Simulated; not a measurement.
## Pb_Si in SiO2 (P3_121), charge +1

One charge state (+1) of a substitutional impurity in SiO2 (P3_121), run in a cell of 72 host atoms with 1 Si taken out and 1 Pb put in.

Program: an electronic-structure code. Level of theory: plane-wave PAW DFT, r2SCAN; relaxation and single points of a defect supercell at fixed charge in a uniform background. Results are calculated unless marked as measured.

## (1) Starting point

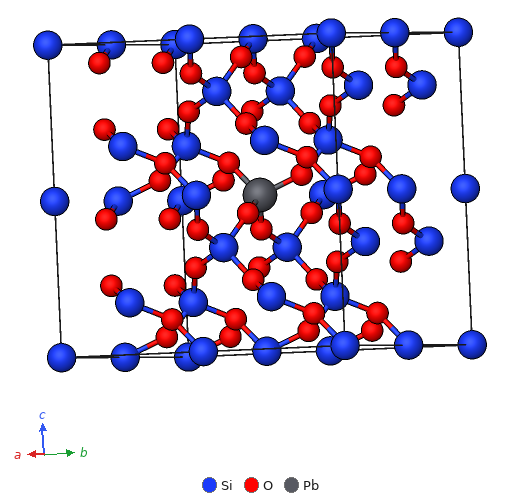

Start, viewed slightly off an axis; silicon blue, oxygen red, lead dark grey. Bonds to atoms that aren't drawn are left out. Some periodic images of atoms are drawn too.

The cell holds 72 atoms: 23 Si, 48 O and 1 Pb. Cell: a = 9.842 Å, b = 9.842 Å, c = 10.833 Å, α = 90.0°, β = 90.0°, γ = 120.0°. It derives from SiO2 (space group P3_121). Nearest the centre at fractional (0.266, 0.266, 0.500): Pb10 at 0.00 Å, O9 at 1.61 Å, O14 at 1.61 Å, O16 at 1.62 Å, O4 at 1.62 Å, Si30 at 3.06 Å, Si38 at 3.06 Å, Si12 at 3.06 Å. The cell carries charge +1.

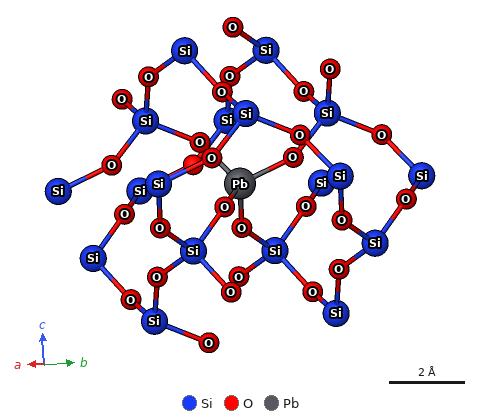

The atoms within 5 Å of the centre.

The host's dielectric constants go in as inputs: (2.49, 2.49, 2.52) for the electrons alone, (4.64, 4.64, 4.86) with the ions, computed on the host (DFPT, PBEsol, on the r2SCAN cell), and a cell off the functional's own equilibrium shifts the ionic part.

The cell's shortest repeat is 9.8 Å.

The run is spin-polarised, with the moment locked to 1 μB.

## (2) Relaxation, r2SCAN

Each atom starts 0.05 Å or so off its site in a random direction: a symmetric start keeps its symmetry, and would miss off-centre moves and Jahn–Teller distortions. Forces are taken at one point at (¼, ¼, ¼). The cell holds 1 electron fewer than the neutral one, with a uniform background that keeps it neutral on the whole. The electron count is odd, so at least one spin is unpaired; this run locks the moment at 1 μB.

The input, qp1_M1.relax/input.yaml:

```yaml
crystal:
  lattice:
    - [9.84220413, 0.0, 0.0]
    - [-4.92110207, 8.52359881, 0.0]
    - [0.0, 0.0, 10.83306953]
  atoms:
    - { symbol: Si, position: [0.26551436, 0.26551436, 0.0] }
    - { symbol: Si, position: [0.0, 0.23448564, 0.33333333] }
    - { symbol: Si, position: [0.23448564, 0.0, 0.16666667] }
    - { symbol: O, position: [0.13451903, 0.2066065, 0.39229212] }
    - { symbol: O, position: [0.2933935, 0.42791253, 0.05895878] }
    - { symbol: O, position: [0.07208747, 0.36548097, 0.22562545] }
    - { symbol: O, position: [0.2066065, 0.13451903, 0.10770788] }
    - { symbol: O, position: [0.36548097, 0.07208747, 0.27437455] }
    - { symbol: O, position: [0.42791253, 0.2933935, 0.44104122] }
    - { symbol: Pb, position: [0.26551436, 0.26551436, 0.5] }
    - { symbol: Si, position: [0.0, 0.23448564, 0.83333333] }
    - { symbol: Si, position: [0.23448564, 0.0, 0.66666667] }
    - { symbol: O, position: [0.13451903, 0.2066065, 0.89229212] }
    - { symbol: O, position: [0.2933935, 0.42791253, 0.55895878] }
    - { symbol: O, position: [0.07208747, 0.36548097, 0.72562545] }
    - { symbol: O, position: [0.2066065, 0.13451903, 0.60770788] }
    - { symbol: O, position: [0.36548097, 0.07208747, 0.77437455] }
    - { symbol: O, position: [0.42791253, 0.2933935, 0.94104122] }
    - { symbol: Si, position: [0.26551436, 0.76551436, 0.0] }
    - { symbol: Si, position: [0.0, 0.73448564, 0.33333333] }
    - { symbol: Si, position: [0.23448564, 0.5, 0.16666667] }
    - { symbol: O, position: [0.13451903, 0.7066065, 0.39229212] }
    - { symbol: O, position: [0.2933935, 0.92791253, 0.05895878] }
    - { symbol: O, position: [0.07208747, 0.86548097, 0.22562545] }
    - { symbol: O, position: [0.2066065, 0.63451903, 0.10770788] }
    - { symbol: O, position: [0.36548097, 0.57208747, 0.27437455] }
    - { symbol: O, position: [0.42791253, 0.7933935, 0.44104122] }
    - { symbol: Si, position: [0.26551436, 0.76551436, 0.5] }
    - { symbol: Si, position: [0.0, 0.73448564, 0.83333333] }
    - { symbol: Si, position: [0.23448564, 0.5, 0.66666667] }
    - { symbol: O, position: [0.13451903, 0.7066065, 0.89229212] }
    - { symbol: O, position: [0.2933935, 0.92791253, 0.55895878] }
    - { symbol: O, position: [0.07208747, 0.86548097, 0.72562545] }
    - { symbol: O, position: [0.2066065, 0.63451903, 0.60770788] }
    - { symbol: O, position: [0.36548097, 0.57208747, 0.77437455] }
    - { symbol: O, position: [0.42791253, 0.7933935, 0.94104122] }
    - { symbol: Si, position: [0.76551436, 0.26551436, 0.0] }
    - { symbol: Si, position: [0.5, 0.23448564, 0.33333333] }
    - { symbol: Si, position: [0.73448564, 0.0, 0.16666667] }
    - { symbol: O, position: [0.63451903, 0.2066065, 0.39229212] }
    - { symbol: O, position: [0.7933935, 0.42791253, 0.05895878] }
    - { symbol: O, position: [0.57208747, 0.36548097, 0.22562545] }
    - { symbol: O, position: [0.7066065, 0.13451903, 0.10770788] }
    - { symbol: O, position: [0.86548097, 0.07208747, 0.27437455] }
    - { symbol: O, position: [0.92791253, 0.2933935, 0.44104122] }
    - { symbol: Si, position: [0.76551436, 0.26551436, 0.5] }
    - { symbol: Si, position: [0.5, 0.23448564, 0.83333333] }
    - { symbol: Si, position: [0.73448564, 0.0, 0.66666667] }
    - { symbol: O, position: [0.63451903, 0.2066065, 0.89229212] }
    - { symbol: O, position: [0.7933935, 0.42791253, 0.55895878] }
    - { symbol: O, position: [0.57208747, 0.36548097, 0.72562545] }
    - { symbol: O, position: [0.7066065, 0.13451903, 0.60770788] }
    - { symbol: O, position: [0.86548097, 0.07208747, 0.77437455] }
    - { symbol: O, position: [0.92791253, 0.2933935, 0.94104122] }
    - { symbol: Si, position: [0.76551436, 0.76551436, 0.0] }
    - { symbol: Si, position: [0.5, 0.73448564, 0.33333333] }
    - { symbol: Si, position: [0.73448564, 0.5, 0.16666667] }
    - { symbol: O, position: [0.63451903, 0.7066065, 0.39229212] }
    - { symbol: O, position: [0.7933935, 0.92791253, 0.05895878] }
    - { symbol: O, position: [0.57208747, 0.86548097, 0.22562545] }
    - { symbol: O, position: [0.7066065, 0.63451903, 0.10770788] }
    - { symbol: O, position: [0.86548097, 0.57208747, 0.27437455] }
    - { symbol: O, position: [0.92791253, 0.7933935, 0.44104122] }
    - { symbol: Si, position: [0.76551436, 0.76551436, 0.5] }
    - { symbol: Si, position: [0.5, 0.73448564, 0.83333333] }
    - { symbol: Si, position: [0.73448564, 0.5, 0.66666667] }
    - { symbol: O, position: [0.63451903, 0.7066065, 0.89229212] }
    - { symbol: O, position: [0.7933935, 0.92791253, 0.55895878] }
    - { symbol: O, position: [0.57208747, 0.86548097, 0.72562545] }
    - { symbol: O, position: [0.7066065, 0.63451903, 0.60770788] }
    - { symbol: O, position: [0.86548097, 0.57208747, 0.77437455] }
    - { symbol: O, position: [0.92791253, 0.7933935, 0.94104122] }
  host:
    repeats: [2, 2, 2]
    atoms:
      - { symbol: Si, position: [0.53102872, 0.53102872, 0.0] }
      - { symbol: Si, position: [0.0, 0.46897128, 0.66666667] }
      # ... 7 more atoms of the perfect host
total_charge: 1
basis:
  ecutwfc: 500
  xc_grid: 2
hamiltonian:
  xc: r2scan
  pseudopotentials: { kind: paw, paw: { folder: soft_1 } }
kpoints:
  mp_grid: { grid: [1, 1, 1], shift: [0.25, 0.25, 0.25] }
magnetization:
  spin_polarized: true
  initial_magnetization: 1
  spin_locking: { lock_magnetization: hard }
scf:
  occupations: { method: fixed }
  max_iter: 60
output:
  forces: true
  charged_corrections:
    epsilon: [2.49, 2.49, 2.52]
    static_epsilon: [4.64, 4.64, 4.86]
    defect_position: [0.265514, 0.265514, 0.5]
relax:
  f_tol: 0.02
  max_steps: 80
  random_displacement: { amplitude: 0.05, seed: 9825 }
checkpoint:
  write: "../qp1_M1.relax.run"
  compress: false
  write_wavefunctions: true
  write_every: 100000
```

Run with:

```console
$ dft run input.yaml --threads 4 --pin off --max-ram 15073MiB --backend cpu --events-out ev --progress --plain --runs-dir out
```

Numbers of over 12 decimals in the logs are rounded to 6 here.

The program printed:

```text
[... repeated set-up lines and file paths are left out, and long positions are rounded to six places ...]
Warning: This run holds its total moment fixed (magnetization.spin_locking.lock_magnetization: hard) and mixes its density by anderson or broyden (scf.mixing.algorithm, typed or taken by auto). [...]
Engine: dft, aarch64-unknown-linux-gnu
Pseudopotentials: kind: paw
Pseudopotential: Si, paw, valence charge 4, recommended cutoff 500 eV (meta_gga), soft_1/Si.paw
Pseudopotential: O, paw, valence charge 6, recommended cutoff 500 eV (meta_gga), soft_1/O.paw
Pseudopotential: Pb, paw, valence charge 14, recommended cutoff 500 eV (meta_gga), soft_1/Pb.paw
Functional definition: r2SCAN
  parameter k0 = 0.174
  parameter k1 = 0.065
  parameter a1 = 4.9479
  exchange = r2scan_x(k0 = k0, k1 = k1, a1 = a1)
  correlation = r2scan_c
Crystal: 72 atoms, lattice volume = 908.797 Å³
Basis set: ecut = 500 eV, 23025 PW (Γ), exchange–correlation on 144×144×160 points (8 copies of the dense FFT grid, shifted against one another)
Bands: 269, of which v1, the nominal top of the filled ones, is band 197 counted from 1 (196 counted from 0)
Symmetry: 1 space group operations
k-points: 1
Non-local potential: Si, projectors of the file, l = 0: 2, l = 1: 2, l = 2: 1
Non-local potential: O, projectors of the file, l = 0: 2, l = 1: 2, l = 2: 1
Non-local potential: Pb, projectors of the file, l = 0: 2, l = 1: 2, l = 2: 2, l = 3: 1
PAW form: soft (Blöchl's): semilocal exchange-correlation on the pseudo side does not see the compensation charge
PAW frozen core: Si, regenerated for the run's functional (the file was generated under x = pbe(κ = 0.804, μ = 0.219515), c = pbe(β = 0.066725))
PAW frozen core: O, regenerated for the run's functional (the file was generated under x = pbe(κ = 0.804, μ = 0.219515), c = pbe(β = 0.066725))
PAW frozen core: Pb, regenerated for the run's functional (the file was generated under x = pbe(κ = 0.804, μ = 0.219515), c = pbe(β = 0.066725))
PAW one-centre angular grid: Si, 302 points (default); XC on 160 Gauss nodes
PAW one-centre angular grid: O, 302 points (default); XC on 160 Gauss nodes
PAW one-centre angular grid: Pb, 590 points (default); XC on 160 Gauss nodes
Initial density: superposition of atomic densities (chi_scale 0.1, normalization cell, long waves kept (reshape's long-wave potential 0.17 eV rms))
Starting moments: Σ|m| = 1 μB on 72 of 72 sites
Initial wavefunctions: pseudopotential atomic-orbital guess
Functional: x = r2scan, c = r2scan; τ floored in thin density (d = 2e-4 eV/Å³)
SCF iter   1: F=—  HF=-54018.223749 eV  |F-HF|=—  |Δ(HF+E_count)|=         —  Δρ=6.94e-2 (↑6.94e-2 ↓6.92e-2)  dr2=1.57e2  dr2_τ=4.48e0  dr2_m=2.33e-1  M=1.000 μB ∫|m|=1.038 μB  β_m=1.20  ethr=3.10e-3  ⟨swp⟩=5.0  Hψ=2031  notcnv=0  defer=140
preconditioner: auto → Resta (q_TF=auto, 2.373 Å⁻¹)  ε∞=2.6  [insulator: Δε(μ)=0.057 eV  Ē_g=19.544 eV  n_scr=212 (ndim 8)  ℏωp=24.4 eV  f_vac=0.005  ε∞_Penn≈2.6]
spin=Collinear: Resta preconditioning applied to the charge; magnetization (m = ρ↑ − ρ↓) channel mixes plain (no charge-response kernel on spin).
SCF iter   2: F=—  HF=-53986.118528 eV  |F-HF|=—  |Δ(HF+E_count)|=    3.21e1  Δρ=3.52e-2 (↑3.37e-2 ↓3.52e-2)  dr2=3.98e1  dr2_τ=4.99e-1  dr2_m=3.67e-1  M=1.000 μB ∫|m|=1.219 μB  β_m=1.20  ethr=3.10e-3  ⟨swp⟩=3.0  Hψ=967  notcnv=0  defer=139  κ⁻¹=1.0e0(r=1)
SCF iter   3: F=—  HF=-53982.832612 eV  |F-HF|=—  |Δ(HF+E_count)|=    3.29e0  Δρ=2.12e-2 (↑1.76e-2 ↓2.12e-2)  dr2=7.25e0  dr2_τ=1.61e-1  dr2_m=6.13e-1  M=1.000 μB ∫|m|=1.338 μB  β_m=1.20  ethr=3.10e-3  ⟨swp⟩=3.5  Hψ=1020  notcnv=0  defer=140  κ⁻¹=1.7e-1(r=2)
SCF iter   4: F=—  HF=-53983.397478 eV  |F-HF|=—  |Δ(HF+E_count)|=   5.65e-1  Δρ=1.37e-2 (↑1.29e-2 ↓1.37e-2)  dr2=3.15e0  dr2_τ=6.99e-2  dr2_m=1.05e-1  M=1.000 μB ∫|m|=1.173 μB  β_m=1.20  ethr=1.85e-3  ⟨swp⟩=2.0  Hψ=752  notcnv=0  defer=141  κ⁻¹=4.0e-2(r=3)
SCF iter   5: F=—  HF=-53983.653455 eV  |F-HF|=—  |Δ(HF+E_count)|=   2.56e-1  Δρ=8.80e-3 (↑8.63e-3 ↓8.80e-3)  dr2=1.29e0  dr2_τ=2.79e-2  dr2_m=5.69e-3  M=1.000 μB ∫|m|=1.172 μB  β_m=1.20  ethr=8.01e-4  ⟨swp⟩=2.5  Hψ=603  notcnv=0  defer=141  κ⁻¹=7.3e-3(r=4)
SCF iter   6: F=—  HF=-53983.935693 eV  |F-HF|=—  |Δ(HF+E_count)|=   2.82e-1  Δρ=7.44e-3 (↑2.41e-3 ↓7.44e-3)  dr2=7.81e-1  dr2_τ=1.71e-2  dr2_m=1.02e-1  M=1.000 μB ∫|m|=1.212 μB  β_m=1.20  ethr=3.29e-4  ⟨swp⟩=4.0  Hψ=886  notcnv=0  defer=141  κ⁻¹=2.7e-3(r=5)
SCF iter   7: F=—  HF=-53983.938432 eV  |F-HF|=—  |Δ(HF+E_count)|=   2.74e-3  Δρ=9.68e-3 (↑1.44e-3 ↓9.68e-3)  dr2=1.37e0  dr2_τ=2.17e-2  dr2_m=1.86e-1  M=1.000 μB ∫|m|=1.214 μB  β_m=1.20  ethr=1.99e-4  ⟨swp⟩=3.0  Hψ=681  notcnv=0  defer=141  κ⁻¹=2.7e-3(r=6)
SCF iter   8: F=—  HF=-53983.898216 eV  |F-HF|=—  |Δ(HF+E_count)|=   4.02e-2  Δρ=4.00e-3 (↑1.42e-3 ↓4.00e-3)  dr2=2.59e-1  dr2_τ=3.99e-3  dr2_m=2.45e-2  M=1.000 μB ∫|m|=1.153 μB  β_m=1.20  ethr=1.99e-4  ⟨swp⟩=1.5  Hψ=509  notcnv=0  defer=141  κ⁻¹=4.7e-4(r=7)
SCF iter   9: F=—  HF=-53983.902453 eV  |F-HF|=—  |Δ(HF+E_count)|=   4.24e-3  Δρ=4.08e-3 (↑9.25e-4 ↓4.08e-3)  dr2=2.63e-1  dr2_τ=3.93e-3  dr2_m=3.55e-2  M=1.000 μB ∫|m|=1.177 μB  β_m=1.20  ethr=6.59e-5  ⟨swp⟩=2.5  Hψ=565  notcnv=0  defer=141  κ⁻¹=4.2e-4(r=8)
[...]
relax step  15: F+E_penalty+E_count = -54000.54271598 eV  Δ(F+E_penalty+E_count) = -4.861e-4 eV  max|allowed force component| = 1.856e-2 eV/Å  Δτ_max = 0.0122 Å  (13 SCF iters, dr2 threshold 5.06e-7 eV, accepted)
[...]
relax step  16: F+E_penalty+E_count = -54000.54271599 eV  Δ(F+E_penalty+E_count) = -6.316e-9 eV  max|allowed force component| = 1.854e-2 eV/Å  Δτ_max = 0.0000 Å  (3 SCF iters, accepted)
NSCF: frozen V_eff on 1 k-points
the band table was solved once a step of the walk had ended and its energy, with any forces and stress, was formed, with the checks that follow a solve (2927 applications of the Hamiltonian). They found nothing against the state; [...]
iter 1 solved again at ethr=1.98e-12 eV; its pass at ethr=3.10e-3 eV (dr2=7.80e-9 eV) is discarded
SCF iter   1: F=—  HF=-54000.542716 eV  |F-HF|=—  |Δ(HF+E_count)|=         —  Δρ=5.52e-7 (↑5.50e-7 ↓5.52e-7)  dr2=7.78e-9  dr2_τ=1.48e-10  dr2_m=4.96e-11  M=1.000 μB ∫|m|=1.175 μB  β_m=1.20  ethr=1.98e-12  ⟨swp⟩=2.0  Hψ=1822  notcnv=0
SCF iter   2: F=-54000.542716 eV  HF=-54000.542716 eV  |F-HF|=4.61e-9  |Δ(HF+E_count)|=   3.94e-9  Δρ=4.89e-7 (↑4.11e-7 ↓4.89e-7)  dr2=6.13e-9  dr2_τ=9.52e-11  dr2_m=1.56e-10  M=1.000 μB ∫|m|=1.175 μB  ethr=1.98e-12  ⟨swp⟩=2.0  Hψ=893  notcnv=0
SCF 17 converged in 2 iterations: F = -54000.542716 eV  dr2 = 6.13e-9
NSCF: frozen V_eff on 1 k-points
the band table was solved once a step of the walk had ended and its energy, with any forces and stress, was formed, with the checks that follow a solve (1876 applications of the Hamiltonian). They found nothing against the state; [...]
SCF converged after 2 iterations
Stability not checked: this state was not tested for a lower state beside it, because the mixer in use, unlike msr1, does not test its closes by its own steps (another_mixer; see scf.mixing.algorithm and scf.lower_state_search)
Magnetization: 1.0000 μB (197.0000 up, 196.0000 down)
Absolute magnetization: 1.1744 μB (∫|ρ↑−ρ↓|, with the PAW one-centre terms)
Spin contamination: 0.0006 ħ² per cell (⟨S²⟩ above its minimum at these occupations)
Per-site moments (μB) at R_I (Å): [(-0.000568251, 0.665777), (-0.000536372, 0.662078), (-0.000573718, 0.663520), [... 69 left out ...]
Free energy (F): -54000.542716 eV
Harris-Foulkes:  -54000.542716 eV  (|F-HF|=4.61e-9)
Internal energy: -54000.542716 eV  (E = F + TS)
E sigma→0 (E₀):  -54000.542716 eV
Fermi energy:    2.272827 (↑ 2.208202, ↓ 2.272827) eV
--- Per-component energies (eV) ---
  E_band       = -1954.733300
  E_kinetic    = 9626.897499
  E_local      = -24383.976358  (includes V_loc(G=0)·N_el)
  E_nonlocal   = 3282.878114
  E_hartree    = 8991.207883
  E_xc         = -4842.914159
  E_vxc        = -6295.916627  (∫ρ·V_xc dr)
  E_paw        = -30316.810398  (= ΣΔE_a)
  E_vpaw       = -2562.839326  (= ΣTr[D̂ρ^β])
  E_aug_tail   = 0.013484  (compensation charges beyond the density's cutoff)
  E_vtau       = 395.794275  (kinetic-family band-sum trace: ∫τ·v_τ [+ j·A + Jᵃ·Aᵃ] dr)
  E_ewald      = -16355.512947
  E_core_change = -2.325833  (= ΣΔE_core)
  E_smearing   = -0.000000  (= −TS)
  E_closure    = -0.000000  (closes the sum)
  E_deformation_potential = 12.116866  (in the stress; not in F)
  Σ components = -54000.542716   (vs F -54000.542716, Δ=0.00e0)
--- Forces (eV/Å), atoms counted from 1 ---
  atom   1  Si    -0.01035972     0.01432235    -0.00280667
  atom   2  Si    -0.01825342    -0.00228816    -0.00650895
  [... 1 atom left out ...]
  atom   4  O     -0.00869154    -0.00482150    -0.00710737
  [... 4 atoms left out ...]
  atom   9  O      0.00161314     0.00170995     0.00103082
  atom  10  Pb    -0.00073423     0.01020167     0.00494503
  [... 1 atom left out ...]
  atom  12  Si    -0.00381526    -0.00190606    -0.00598409
  [... 1 atom left out ...]
  atom  14  O      0.00070032    -0.00004430    -0.00211993
  [... 1 atom left out ...]
  atom  16  O      0.01087535    -0.01852674     0.00728341
  [... 13 atoms left out ...]
  atom  30  Si     0.00106114    -0.01260518     0.01007946
  [... 1 atom left out ...]
  atom  32  O     -0.00485485     0.00495256     0.00526294
  [... 5 atoms left out ...]
  atom  38  Si     0.00801214    -0.01765617    -0.01133301
  [... 34 atoms left out ...]
  max |Σ_I F_I| component: 1.19e-3 eV/Å
--- Charged-cell corrections in eV (Makov–Payne, q = +1.000 e, ε = [4.640, 4.640, 4.860]) ---
  F (periodic)     = -54000.542716  (uncorrected; the corrections below are reported, never added to it)
  E_corr1          = +0.447975  (monopole, q²α_M/2ε̄L, of the cell on which ε is isotropic)
  F Makov-Payne    = -54000.094741  (F + E_corr1; no measured alignment; for a localised charge, not one spread in a band: unchecked)
  no potential alignment in this run, which stands beside a crystal: run the host's input off dft write-host-input, and read the two finished runs by dft place-levels (neither reads a slab, a wire or a sheet, whose cell leaves a vacuum)
--- Band table (eV) ---
  k-point 0 ↑: bands = ["-17.9307", "-17.8094", "-17.7524", "-17.7034", [... 261 left out ...] "15.0757", "15.1151", "15.1824", "15.2649"]
  k-point 0 ↓: bands = ["-17.8990", "-17.7768", "-17.7201", "-17.6737", [... 261 left out ...] "15.0833", "15.1246", "15.1914", "15.2726"]
--- Relaxed structure (16 steps of the walk, 13 accepted, 0 SCFs on fresh bases) ---
  F+E_penalty+E_count = -54000.54271599 eV   max|allowed force component| = 1.854e-2 eV/Å
  atoms:
    - { symbol: Si, position: [0.273878, 0.274013, 0.000175] }
    - { symbol: Si, position: [-0.003632, 0.224578, 0.321515] }
    [... 1 atom left out ...]
    - { symbol: O, position: [0.132225, 0.183884, 0.355233] }
    [... 4 atoms left out ...]
    - { symbol: O, position: [0.489979, 0.312810, 0.445394] }
    - { symbol: Pb, position: [0.280413, 0.280758, 0.500244] }
    [... 1 atom left out ...]
    - { symbol: Si, position: [0.225123, -0.003123, 0.678711] }
    [... 1 atom left out ...]
    - { symbol: O, position: [0.310261, 0.489697, 0.554086] }
    [... 1 atom left out ...]
    - { symbol: O, position: [0.185027, 0.133213, 0.645620] }
    [... 13 atoms left out ...]
    - { symbol: Si, position: [0.230262, 0.523130, 0.672078] }
    [... 1 atom left out ...]
    - { symbol: O, position: [0.284955, 0.945632, 0.556414] }
    [... 5 atoms left out ...]
    - { symbol: Si, position: [0.522712, 0.230899, 0.328271] }
    [... 34 atoms left out ...]
```

It took 18 min on 4 threads of Arm Neoverse V1, shared host; peak memory 3.7 GiB.

(Part 1 of 2 ends here.)

[Logs are printed without paths, hosts, clocks, repeated set-up lines and the standing remarks that a program may print on its own settings, such as how far it seeks lower states.]

[Hosts, paths, dates, database ids (printed as entryN), source tags and the programs' standing remarks are cut or masked in the printed files.]

[A defect's name tells the site on which it was built; relaxed atoms can leave that site.]

[For some hosts the program warned that the k-mesh of the response run may be too coarse for force constants and the static dielectric constant; such warnings are not shown here.]
